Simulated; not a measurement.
# Phonons of SrTl under compression and expansion

SrTl in the cubic space group Pm3̄m, with a = 4.016 Å. Phonons computed with PBEsol in the unnamed code at this volume V and at 0.97 and 1.03 V.

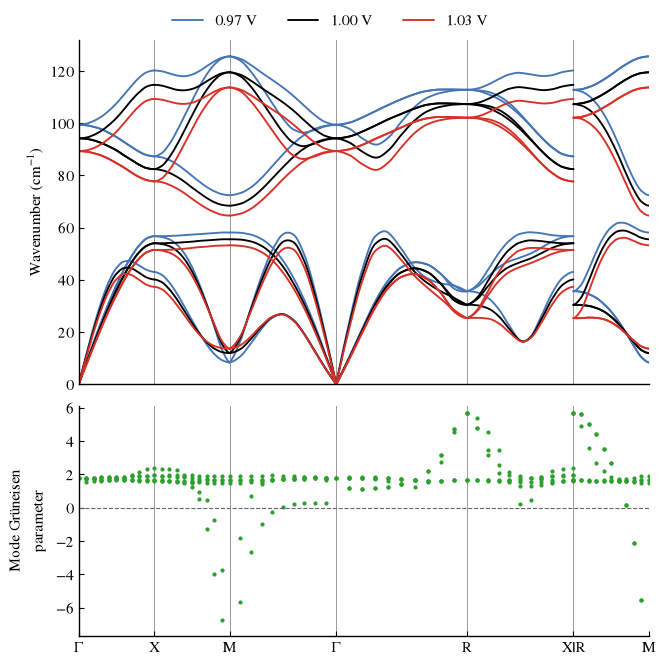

From 97 to 103 % of the volume the highest frequency goes from 126 cm⁻¹ to 114 cm⁻¹. Not every branch softens on expansion: branch 1 between M and Γ, about 20 % of the way from M hardens. The lower panel gives the mode Grüneisen parameters, −d ln ω / d ln V, one dot for each branch and wavevector. Their median on this path is 1.68. The lowest, −8.2, is negative: that mode hardens when the crystal expands.

Wall times in the study that this comes from, which may hold more runs than are used here (unnamed code, PBEsol, SrTl, 2 atoms, cutoff 420 eV), all on 4 threads of Arm Neoverse V1, shared host:

| run | k-mesh | q-mesh | runs | wall time |
| --- | --- | --- | --- | --- |
| SCF | 4×4×4 | – | 1 | 0.49 s |
| cell relaxation | 10×10×10 | – | 1 | 4.3 s |
| cell relaxation | 12×12×12 | – | 1 | 6.5 s |
| DFPT phonons | 12×12×12 | – | 1 | 15 s |
| DFPT phonons | 12×12×12 | 4×4×4 | 3 | 6.7 to 7.1 min each |
| SCF | 12×12×12 | – | 2 | 1.5 to 1.7 s each |
